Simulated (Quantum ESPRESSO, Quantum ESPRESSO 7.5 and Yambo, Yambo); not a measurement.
# AgBr (Fm-3m): G0W0 with Yambo, start to end

How does a plane-wave GW calculation on AgBr (Fm-3m) run from the first input to the gap?

Program: Quantum ESPRESSO 7.5 and Yambo 5.3.0. Level of theory: PBE and many-body steps on it, plane waves. Results are calculated unless marked as measured.

The database entry behind the starting cell differs from later determinations by our own check (about 0.6 % short of the room-temperature cell), so it need not match the best structure at ambient conditions.

### Step 1. Set-up

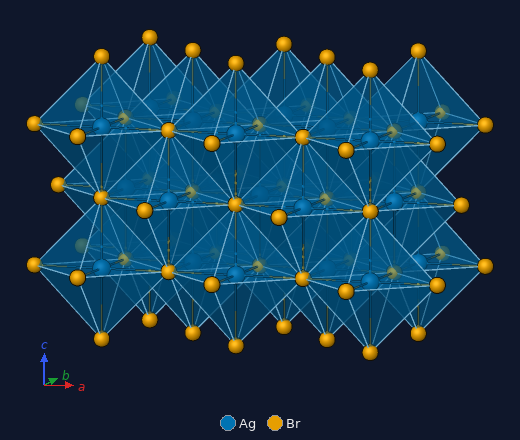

Start, viewed slightly off an axis; silver blue, bromine orange. 2×1×1 cells are drawn. This picture shows the conventional cell, with its axes. Some periodic images of atoms are drawn too.

The cell and positions come from the Crystallography Open Database and are kept as given unless a step says otherwise.

### Step 2. Ground state

This step: Quantum ESPRESSO 7.5; DFT, PBE, plane waves, norm-conserving pseudopotentials.

The ground-state density comes first.

File pw.in:

```
&control
  calculation = 'scf'
  prefix = 'x'
  outdir = 'o'
  pseudo_dir = 'pseudo'
/
&system
  ibrav = 0
  nat = 2
  ntyp = 2
  ecutwfc = 74.0
  nbnd = 18
  force_symmorphic = .true.
/
&electrons
  conv_thr = 1e-10
  electron_maxstep = 80
  mixing_beta = 0.5
/
ATOMIC_SPECIES
  Ag 107.87 Ag.upf
  Br 79.904 Br.upf
CELL_PARAMETERS angstrom
  -0.0000000000 2.8701500000 2.8701500000
  2.8701500000 0.0000000000 2.8701500000
  2.8701500000 2.8701500000 0.0000000000
ATOMIC_POSITIONS crystal
  Ag 0.0000000000 0.0000000000 0.0000000000
  Br 0.5000000000 0.5000000000 0.5000000000
K_POINTS automatic
  6 6 6 0 0 0
```

On the command line:

```sh
$ OMP_NUM_THREADS=1 mpirun -n 4 pw.x -nk 4 -in pw.in > pw.out
```

What it wrote:

```text
Program PWSCF v.7.5 starts

     This program is part of the open-source Quantum ESPRESSO suite
     for quantum simulation of materials; please cite
         "P. Giannozzi et al., J. Phys.:Condens. Matter 21 395502 (2009);
         "P. Giannozzi et al., J. Phys.:Condens. Matter 29 465901 (2017);
         "P. Giannozzi et al., J. Chem. Phys. 152 154105 (2020);
     in publications or presentations arising from this work. More details at
     Message from routine setup:
     using ibrav=0 with symmetry is DISCOURAGED, use correct ibrav instead

     G-vector sticks info

     bravais-lattice index     =            0
     lattice parameter (alat)  =       7.6704  a.u.
     unit-cell volume          =     319.1100 (a.u.)^3
     number of atoms/cell      =            2
     number of atomic types    =            2
     number of electrons       =        26.00
     number of Kohn-Sham states=           18
     kinetic-energy cutoff     =      74.0000  Ry
     charge density cutoff     =     296.0000  Ry
     scf convergence threshold =      1.0E-10
     mixing beta               =       0.5000
     number of iterations used =            8  plain     mixing
     Exchange-correlation= PBE
                           (   1   4   3   4   0   0   0)

     celldm(1)=   7.670408  celldm(2)=   0.000000  celldm(3)=   0.000000
     celldm(4)=   0.000000  celldm(5)=   0.000000  celldm(6)=   0.000000

     crystal axes: (cart. coord. in units of alat)
               a(1) = (  -0.000000   0.707107   0.707107 )
               a(2) = (   0.707107   0.000000   0.707107 )
               a(3) = (   0.707107   0.707107   0.000000 )

     reciprocal axes: (cart. coord. in units 2 pi/alat)
               b(1) = ( -0.707107  0.707107  0.707107 )
               b(2) = (  0.707107 -0.707107  0.707107 )
               b(3) = (  0.707107  0.707107 -0.707107 )
     Pseudo is Norm-conserving + core correction, Zval = 19.0
     Generated using ONCVPSP code by D. R. Hamann
     Using radial grid of 1538 points,  6 beta functions with:
     Pseudo is Norm-conserving + core correction, Zval =  7.0
     Generated using ONCVPSP code by D. R. Hamann
     Using radial grid of 1098 points,  6 beta functions with:
     Ag               19.00   107.87000     Ag( 1.00)
     Br                7.00    79.90400     Br( 1.00)

     48 Sym. Ops., with inversion, found

   Cartesian axes

     site n.     atom                  positions (alat units)
         1        Ag     tau(   1) = (   0.0000000   0.0000000   0.0000000  )
         2        Br     tau(   2) = (   0.7071068   0.7071068   0.7071068  )

     number of k points=    16
                       cart. coord. in units 2pi/alat
        k(    1) = (   0.0000000   0.0000000   0.0000000), wk =   0.0092593
        k(    2) = (   0.1178511   0.1178511  -0.1178511), wk =   0.0740741
        k(    3) = (   0.2357023   0.2357023  -0.2357023), wk =   0.0740741
        k(    4) = (  -0.3535534  -0.3535534   0.3535534), wk =   0.0370370
        k(    5) = (   0.2357023   0.0000000  -0.0000000), wk =   0.0555556
        k(    6) = (   0.3535534   0.1178511  -0.1178511), wk =   0.2222222
        k(    7) = (  -0.2357023  -0.4714045   0.4714045), wk =   0.2222222
        k(    8) = (  -0.1178511  -0.3535534   0.3535534), wk =   0.2222222
        k(    9) = (   0.0000000  -0.2357023   0.2357023), wk =   0.1111111
        k(   10) = (   0.4714045   0.0000000  -0.0000000), wk =   0.0555556
     [... 4 further rows ...]
        k(   15) = (  -0.1178511  -0.3535534   0.5892557), wk =   0.2222222
        k(   16) = (  -0.7071068   0.2357023   0.0000000), wk =   0.1111111

     Dense  grid:    27317 G-vectors     FFT dimensions: (  45,  45,  45)

     Initial potential from superposition of free atoms

     starting charge      25.9995, renormalised to      26.0000
     Starting wfcs are   14 randomized atomic wfcs +    4 random wfcs

     per-process dynamical memory:    26.6 Mb

     Self-consistent Calculation

     iteration #  1     ecut=    74.00 Ry     beta= 0.50

     Threshold (ethr) on eigenvalues was too large:
     Diagonalizing with lowered threshold

     total energy              =    -341.54064584 Ry
     estimated scf accuracy    <       0.02648579 Ry

     iteration #  2     ecut=    74.00 Ry     beta= 0.50

     total energy              =    -341.54794794 Ry
     estimated scf accuracy    <       0.00482924 Ry

     iteration #  3     ecut=    74.00 Ry     beta= 0.50

     total energy              =    -341.54882055 Ry
     estimated scf accuracy    <       0.00029824 Ry

     iteration #  4     ecut=    74.00 Ry     beta= 0.50

     total energy              =    -341.54884427 Ry
     estimated scf accuracy    <       0.00002693 Ry

     iteration #  5     ecut=    74.00 Ry     beta= 0.50

     total energy              =    -341.54884675 Ry
     estimated scf accuracy    <       0.00000096 Ry

     iteration #  6     ecut=    74.00 Ry     beta= 0.50

     total energy              =    -341.54884690 Ry
     estimated scf accuracy    <       0.00000004 Ry

     iteration #  7     ecut=    74.00 Ry     beta= 0.50

     total energy              =    -341.54884691 Ry
     estimated scf accuracy    <       0.00000001 Ry

     iteration #  8     ecut=    74.00 Ry     beta= 0.50

     End of self-consistent calculation

          k = 0.0000 0.0000 0.0000 (  3479 PWs)   bands (ev):

   -81.9018 -45.4232 -45.4232 -45.4232  -6.8390   5.4479   5.4479   5.4479
     5.4486   5.4486   6.3128   6.3128   6.3128   8.9169  18.1717  18.1717
    18.1717  19.4245

          k = 0.1179 0.1179-0.1179 (  3443 PWs)   bands (ev):

   -81.9016 -45.4236 -45.4232 -45.4232  -6.7342   4.7831   4.8658   4.8658
     5.5219   5.5219   5.9168   7.0153   7.0153  10.2280  16.3004  17.3998
    17.3998  19.2196

          k = 0.2357 0.2357-0.2357 (  3428 PWs)   bands (ev):

   -81.9016 -45.4244 -45.4233 -45.4233  -6.5099   3.5003   4.2807   4.2807
     5.6752   5.6752   6.0028   7.8728   7.8728  11.7433  14.9050  15.7126
    15.7126  19.5947

          k =-0.3536-0.3536 0.3536 (  3426 PWs)   bands (ev):

     [... further k-points ...]

     highest occupied, lowest unoccupied level (ev):     8.2447    8.9169

!    total energy              =    -341.54884692 Ry
     estimated scf accuracy    <          4.4E-11 Ry

     The total energy is the sum of the following terms:
     one-electron contribution =    -189.21727305 Ry
     hartree contribution      =     104.42304273 Ry
     xc contribution           =     -56.74139494 Ry
     ewald contribution        =    -200.01322165 Ry

     convergence has been achieved in   8 iterations

     XML data file, charge density, pseudopotentials, collected wavefunctions

=------------------------------------------------------------------------------=
   JOB DONE.
=------------------------------------------------------------------------------=
```

Elapsed: 5.3 s, on 4 MPI ranks of Arm Neoverse V1, shared host; peak memory 0.25 GiB; 21 s of CPU time.

This step gave:

- total energy: -4647.0088 eV
- gap: 0.6722 eV
- k of the valence top: 0, 0, -0.5
- k of the conduction bottom: 0, 0, 0
- least direct gap: 2.604 eV

The gap is indirect, with the least direct gap 1.93 eV higher.

### Step 3. Bands along the symmetry lines

Levels along a band path, at the cheap level, show where the edges lie and whether the meshes to come will hold them.

File pw.in:

```
&control
  calculation = 'bands'
  prefix = 'x'
  outdir = 'o'
  pseudo_dir = 'pseudo'
/
&system
  ibrav = 0
  nat = 2
  ntyp = 2
  ecutwfc = 74.0
  nbnd = 19
  force_symmorphic = .true.
/
&electrons
  conv_thr = 1e-9
  electron_maxstep = 80
  diago_full_acc = .true.
  diago_thr_init = 5e-6
/
ATOMIC_SPECIES
  Ag 107.87 Ag.upf
  Br 79.904 Br.upf
CELL_PARAMETERS angstrom
  -0.0000000000 2.8701500000 2.8701500000
  2.8701500000 0.0000000000 2.8701500000
  2.8701500000 2.8701500000 0.0000000000
ATOMIC_POSITIONS crystal
  Ag 0.0000000000 0.0000000000 0.0000000000
  Br 0.5000000000 0.5000000000 0.5000000000
K_POINTS crystal
  50
  0.00000000 0.00000000 0.00000000 1
  0.06250000 0.00000000 0.06250000 1
  0.12500000 0.00000000 0.12500000 1
  0.18750000 0.00000000 0.18750000 1
  0.25000000 0.00000000 0.25000000 1
  0.31250000 0.00000000 0.31250000 1
  0.37500000 0.00000000 0.37500000 1
  0.43750000 0.00000000 0.43750000 1
  0.50000000 0.00000000 0.50000000 1
  0.51562500 0.03125000 0.51562500 1
  0.53125000 0.06250000 0.53125000 1
  0.54687500 0.09375000 0.54687500 1
  0.56250000 0.12500000 0.56250000 1
  0.57812500 0.15625000 0.57812500 1
  0.59375000 0.18750000 0.59375000 1
  0.60937500 0.21875000 0.60937500 1
  0.62500000 0.25000000 0.62500000 1
  0.37500000 0.37500000 0.75000000 1
  0.32812500 0.32812500 0.65625000 1
  0.28125000 0.28125000 0.56250000 1
  0.23437500 0.23437500 0.46875000 1
  0.18750000 0.18750000 0.37500000 1
  0.14062500 0.14062500 0.28125000 1
  0.09375000 0.09375000 0.18750000 1
  0.04687500 0.04687500 0.09375000 1
  0.00000000 0.00000000 0.00000000 1
  0.06250000 0.06250000 0.06250000 1
  0.12500000 0.12500000 0.12500000 1
  0.18750000 0.18750000 0.18750000 1
  0.25000000 0.25000000 0.25000000 1
  0.31250000 0.31250000 0.31250000 1
  0.37500000 0.37500000 0.37500000 1
  0.43750000 0.43750000 0.43750000 1
  0.50000000 0.50000000 0.50000000 1
  0.50000000 0.46875000 0.53125000 1
  0.50000000 0.43750000 0.56250000 1
  0.50000000 0.40625000 0.59375000 1
  0.50000000 0.37500000 0.62500000 1
  0.50000000 0.34375000 0.65625000 1
  0.50000000 0.31250000 0.68750000 1
  0.50000000 0.28125000 0.71875000 1
  0.50000000 0.25000000 0.75000000 1
  0.50000000 0.21875000 0.71875000 1
  0.50000000 0.18750000 0.68750000 1
  0.50000000 0.15625000 0.65625000 1
  0.50000000 0.12500000 0.62500000 1
  0.50000000 0.09375000 0.59375000 1
  0.50000000 0.06250000 0.56250000 1
  0.50000000 0.03125000 0.53125000 1
  0.50000000 0.00000000 0.50000000 1
```

What it wrote:

```text
[banner, memory and clock lines left out]
Program PWSCF v.7.5 starts

     Atomic positions and unit cell read from directory:
     o/x.save/

     Message from routine setup:
     using ibrav=0 with symmetry is DISCOURAGED, use correct ibrav instead

     G-vector sticks info

     bravais-lattice index     =            0
     lattice parameter (alat)  =       7.6704  a.u.
     unit-cell volume          =     319.1100 (a.u.)^3
     number of atoms/cell      =            2
     number of atomic types    =            2
     number of electrons       =        26.00
     number of Kohn-Sham states=           19
     kinetic-energy cutoff     =      74.0000  Ry
     charge density cutoff     =     296.0000  Ry
     Exchange-correlation= PBE
                           (   1   4   3   4   0   0   0)

     celldm(1)=   7.670408  celldm(2)=   0.000000  celldm(3)=   0.000000
     celldm(4)=   0.000000  celldm(5)=   0.000000  celldm(6)=   0.000000

     crystal axes: (cart. coord. in units of alat)
               a(1) = (  -0.000000   0.707107   0.707107 )
               a(2) = (   0.707107   0.000000   0.707107 )
               a(3) = (   0.707107   0.707107   0.000000 )

     reciprocal axes: (cart. coord. in units 2 pi/alat)
               b(1) = ( -0.707107  0.707107  0.707107 )
               b(2) = (  0.707107 -0.707107  0.707107 )
               b(3) = (  0.707107  0.707107 -0.707107 )
     Pseudo is Norm-conserving + core correction, Zval = 19.0
     Generated using ONCVPSP code by D. R. Hamann
     Using radial grid of 1538 points,  6 beta functions with:
     Pseudo is Norm-conserving + core correction, Zval =  7.0
     Generated using ONCVPSP code by D. R. Hamann
     Using radial grid of 1098 points,  6 beta functions with:
     Ag               19.00   107.87000     Ag( 1.00)
     Br                7.00    79.90400     Br( 1.00)

     48 Sym. Ops., with inversion, found

   Cartesian axes

     site n.     atom                  positions (alat units)
         1        Ag     tau(   1) = (   0.0000000   0.0000000   0.0000000  )
         2        Br     tau(   2) = (   0.7071068   0.7071068   0.7071068  )

     number of k points=    50
                       cart. coord. in units 2pi/alat
        k(    1) = (   0.0000000   0.0000000   0.0000000), wk =   0.0400000
        k(    2) = (   0.0000000   0.0883883   0.0000000), wk =   0.0400000
        k(    3) = (   0.0000000   0.1767767   0.0000000), wk =   0.0400000
[...]
[... 38 further rows ...]
        k(   49) = (   0.0441942   0.7071068   0.0000000), wk =   0.0400000
        k(   50) = (   0.0000000   0.7071068   0.0000000), wk =   0.0400000

     Dense  grid:    27317 G-vectors     FFT dimensions: (  45,  45,  45)

     The potential is recalculated from file :
     o/x.save/charge-density

     Starting wfcs are   14 randomized atomic wfcs +    5 random wfcs

     Band Structure Calculation

     End of band structure calculation

          k = 0.0000 0.0000 0.0000 (  3479 PWs)   bands (ev):

   -81.9017 -45.4231 -45.4231 -45.4231  -6.8390   5.4480   5.4480   5.4480
     5.4486   5.4487   6.3128   6.3128   6.3128   8.9169  18.1717  18.1717
    18.1717  19.4246  20.0535

          k = 0.0000 0.0884 0.0000 (  3447 PWs)   bands (ev):

   -81.9015 -45.4231 -45.4231 -45.4231  -6.8182   5.1391   5.4094   5.4094
[...]
17.9992  18.7386  20.0091

          k = 0.0000 0.1768 0.0000 (  3447 PWs)   bands (ev):

[...]
17.7369  17.7369  21.0950

          k =-0.0000 0.2652 0.0000 (  3447 PWs)   bands (ev):

[...]
k = 0.0000 0.4419-0.0000 (  3435 PWs)   bands (ev):

[...]
k =-0.0000 0.5303 0.0000 (  3427 PWs)   bands (ev):

[...]
k = 0.0000 0.6187-0.0000 (  3418 PWs)   bands (ev):

[...]
k = 0.4640 0.4640-0.0000 (  3448 PWs)   bands (ev):

[...]
k = 0.3315 0.3315-0.0000 (  3431 PWs)   bands (ev):

[...]
k = 0.3094 0.7071-0.0000 (  3406 PWs)   bands (ev):

[...]
k = 0.2210 0.7071-0.0000 (  3402 PWs)   bands (ev):

[...]
k = 0.1768 0.7071-0.0000 (  3410 PWs)   bands (ev):

[...]
k = 0.0442 0.7071 0.0000 (  3410 PWs)   bands (ev):

[...]
19.1274  19.3388  23.1095

          k = 0.0000 0.7071 0.0000 (  3378 PWs)   bands (ev):

   -81.9012 -45.4245 -45.4237 -45.4237  -6.3611   3.9649   5.1748   5.4083
     5.4083   5.6096   5.8590   5.8590   5.9605   9.8474  15.3052  17.3135
    19.3004  19.3004  23.1918

     XML data file, pseudopotentials, collected wavefunctions
```

The job ended after 4.8 s (4 MPI ranks; peak memory 0.22 GiB; 19 s of CPU time).

Numbers from this step:

- gap: 0.6721 eV
- k of the valence top: 0.5, 0.5, 0.5
- k of the conduction bottom: 0, 0, 0
- least direct gap: 2.604 eV

The gap is 0.672 eV, as in the run before at this level.

The electronic bands at the labelled points (eV, zero at the top of the highest filled band):

```
    point  band 10  band 11  band 12  band 13  band 14  band 15  band 16  band 17
        Γ    -2.80    -1.93    -1.93    -1.93     0.67     9.93     9.93     9.93
        X    -2.64    -2.39    -2.39    -2.28     1.60     7.06     9.07    11.06
        U    -2.44    -2.22    -2.02    -1.21     2.97     6.84     8.24     9.19
jump to K    -2.44    -2.22    -2.02    -1.21     2.97     6.84     8.24     9.19
        Γ    -2.80    -1.93    -1.93    -1.93     0.67     9.93     9.93     9.93
        L    -2.49    -2.15     0.00     0.00     3.74     6.59     6.77     6.77
        W    -2.37    -2.29    -2.29    -1.53     3.79     7.15     7.68     7.68
        X    -2.64    -2.39    -2.39    -2.28     1.60     7.06     9.07    11.06
```

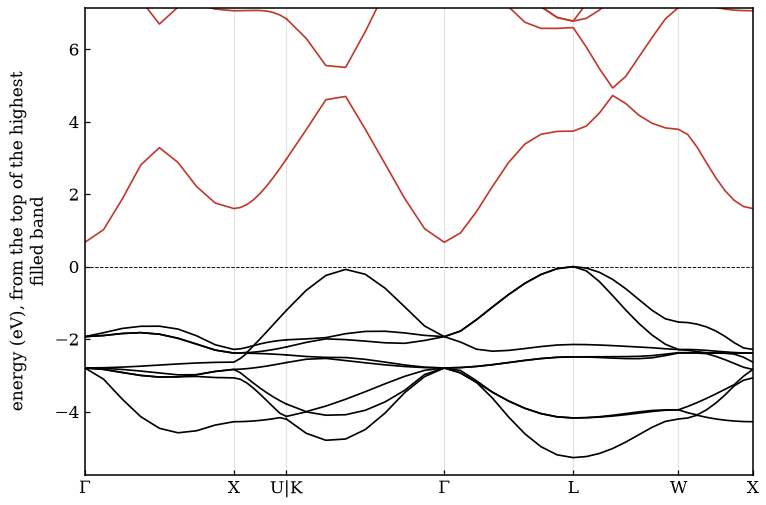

Electronic bands along the path; lines of filled and empty bands in two colours.

### Step 4. Empty states on the mesh, 4×4×4 mesh, 136 bands

The sums over transitions need many empty states on a uniform mesh; this step solves for them.

File pw.in:

```
&control
  calculation = 'nscf'
  prefix = 'x'
  outdir = 'o'
  pseudo_dir = 'pseudo'
/
&system
  ibrav = 0
  nat = 2
  ntyp = 2
  ecutwfc = 74.0
  nbnd = 136
  force_symmorphic = .true.
/
&electrons
  conv_thr = 1e-9
  electron_maxstep = 80
  diago_full_acc = .true.
  diago_thr_init = 5e-6
/
ATOMIC_SPECIES
  Ag 107.87 Ag.upf
  Br 79.904 Br.upf
CELL_PARAMETERS angstrom
  -0.0000000000 2.8701500000 2.8701500000
  2.8701500000 0.0000000000 2.8701500000
  2.8701500000 2.8701500000 0.0000000000
ATOMIC_POSITIONS crystal
  Ag 0.0000000000 0.0000000000 0.0000000000
  Br 0.5000000000 0.5000000000 0.5000000000
K_POINTS automatic
  4 4 4 0 0 0
```

What it wrote:

```text
[banner, memory and clock lines left out]
Program PWSCF v.7.5 starts

     Atomic positions and unit cell read from directory:
     o/x.save/

     Message from routine setup:
     using ibrav=0 with symmetry is DISCOURAGED, use correct ibrav instead

     G-vector sticks info

     bravais-lattice index     =            0
     lattice parameter (alat)  =       7.6704  a.u.
     unit-cell volume          =     319.1100 (a.u.)^3
     number of atoms/cell      =            2
     number of atomic types    =            2
     number of electrons       =        26.00
     number of Kohn-Sham states=          136
     kinetic-energy cutoff     =      74.0000  Ry
     charge density cutoff     =     296.0000  Ry
     Exchange-correlation= PBE
                           (   1   4   3   4   0   0   0)

     celldm(1)=   7.670408  celldm(2)=   0.000000  celldm(3)=   0.000000
     celldm(4)=   0.000000  celldm(5)=   0.000000  celldm(6)=   0.000000

     crystal axes: (cart. coord. in units of alat)
               a(1) = (  -0.000000   0.707107   0.707107 )
               a(2) = (   0.707107   0.000000   0.707107 )
               a(3) = (   0.707107   0.707107   0.000000 )

     reciprocal axes: (cart. coord. in units 2 pi/alat)
               b(1) = ( -0.707107  0.707107  0.707107 )
               b(2) = (  0.707107 -0.707107  0.707107 )
               b(3) = (  0.707107  0.707107 -0.707107 )
     Pseudo is Norm-conserving + core correction, Zval = 19.0
     Generated using ONCVPSP code by D. R. Hamann
     Using radial grid of 1538 points,  6 beta functions with:
     Pseudo is Norm-conserving + core correction, Zval =  7.0
     Generated using ONCVPSP code by D. R. Hamann
     Using radial grid of 1098 points,  6 beta functions with:
     Ag               19.00   107.87000     Ag( 1.00)
     Br                7.00    79.90400     Br( 1.00)

     48 Sym. Ops., with inversion, found

   Cartesian axes

     site n.     atom                  positions (alat units)
         1        Ag     tau(   1) = (   0.0000000   0.0000000   0.0000000  )
         2        Br     tau(   2) = (   0.7071068   0.7071068   0.7071068  )

     number of k points=     8
                       cart. coord. in units 2pi/alat
        k(    1) = (   0.0000000   0.0000000   0.0000000), wk =   0.0312500
        k(    2) = (   0.1767767   0.1767767  -0.1767767), wk =   0.2500000
        k(    3) = (  -0.3535534  -0.3535534   0.3535534), wk =   0.1250000
[...]
k(    7) = (  -0.7071068   0.0000000   0.0000000), wk =   0.0937500
        k(    8) = (  -0.7071068   0.3535534   0.0000000), wk =   0.1875000

     Dense  grid:    27317 G-vectors     FFT dimensions: (  45,  45,  45)

     The potential is recalculated from file :
     o/x.save/charge-density

     Starting wfcs are   14 randomized atomic wfcs +  122 random wfcs

     Band Structure Calculation

     End of band structure calculation

          k = 0.0000 0.0000 0.0000 (  3479 PWs)   bands (ev):

   -81.9017 -45.4231 -45.4231 -45.4231  -6.8390   5.4480   5.4480   5.4480
     5.4486   5.4486   6.3128   6.3128   6.3128   8.9169  18.1717  18.1717
    18.1717  19.4245  20.0535  20.0535  20.0535  21.2695  21.2695  25.7469
[...]
[... 5 further rows ...]
[...]
k = 0.1768 0.1768-0.1768 (  3428 PWs)   bands (ev):

[...]
[... 5 further rows ...]
[...]
k =-0.3536-0.3536 0.3536 (  3426 PWs)   bands (ev):

[...]
[... 5 further rows ...]
    99.9919 101.7618 103.1543 103.1543 103.5810 103.5810 106.4935 106.4935
   107.8459 108.3226 108.3226 108.3439 108.5203 108.5203 110.6760 110.6760

          k = 0.3536 0.0000 0.0000 (  3479 PWs)   bands (ev):

     [... further k-points ...]

     highest occupied, lowest unoccupied level (ev):     8.2447    8.9169

     XML data file, pseudopotentials, collected wavefunctions
```

It took 9 s on 4 MPI ranks; peak memory 0.36 GiB.

Numbers from this step:

```yaml
gap: 0.6721 eV
k_of_the_valence_top: 0, 0, -0.5
k_of_the_conduction_bottom: 0, 0, 0
least_direct_gap: 2.604 eV
k_points_computed: 8
lowest_point_of_the_top_converged_band_above_the_valence_top: 99.5702 eV
```

On this mesh the gap is 0.672 eV.

[end of part 1 of 2]

[Paths, hosts, dates, memory and timing lines, banners, echoed tables and standing remarks are left out of the program output.]

[Logs are printed without paths, hosts, clocks, repeated set-up lines and the standing remarks that a program may print on its own settings, such as how far it seeks lower states.]

[Runs of the session that timed out or met a known fault of the program may be left out.]

[Hosts, paths, dates, database ids (printed as entryN), source tags and the programs' standing remarks are cut or masked in the printed files.]
